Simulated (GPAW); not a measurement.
Two runs for the O K edge of atom 1 in Li2O (Fm-3m). Run A: GPAW, PBE, full core hole (charged cell), 18-atom cell with 5.6 Å between holes, 4×4×4 k points, dipole transitions, Gaussian full width 0.9 eV up to 4 eV, rising linearly to 3.5 eV at 25 eV. Run B differs in one choice.

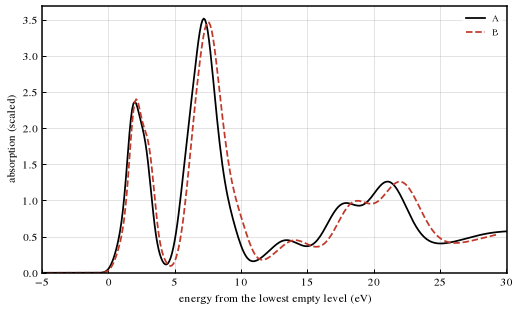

Energy from the lowest empty level; intensity scaled to a mean of 1 over the first 20 eV.

What was changed?
a) the broadening
b) the volume of the cell
c) the plane-wave cutoff
d) the k mesh of the spectrum

(b): run B changes the volume scale from 1 to 0.94. Against the first run the r.m.s. difference is 23 %. A shift of +0.4 eV leaves 11 %. The highest intensity below 16 eV goes from 7.2 eV (3.52) to 7.5 eV (3.47). Other settings could leave a like mark; this is the one that was changed.

Measured cost of the runs behind these results (GPAW, PBE, Li2O, cutoff 500 eV), all on 2 MPI ranks of Arm Neoverse V2, shared host:

| run | atoms | k-mesh | spectrum's k-mesh | empty bands | core hole | wall time |
| --- | --- | --- | --- | --- | --- | --- |
| SCF | 3 | 9×9×9 | – | – | – | 4 s |
| core-level spectrum | 18 | 3×3×3 | 4×4×4 | 90 | FCH | 2 min |
| core-level spectrum | 18 | 3×3×3 | 4×4×4 | 85 | FCH | 1.8 min |

[Hosts, paths, dates, database ids (printed as entryN), source tags and the programs' standing remarks are cut or masked in the printed files.]

[Lists of maxima count a maximum above −3 eV only where it reaches 4 % of the highest in the window and stands out from its surroundings by 2 % of it (1.5 % where it reaches 55 %); shoulders and weaker maxima are passed over, and of the rest the first, up to two pre-edge ones and the few strongest are named.]
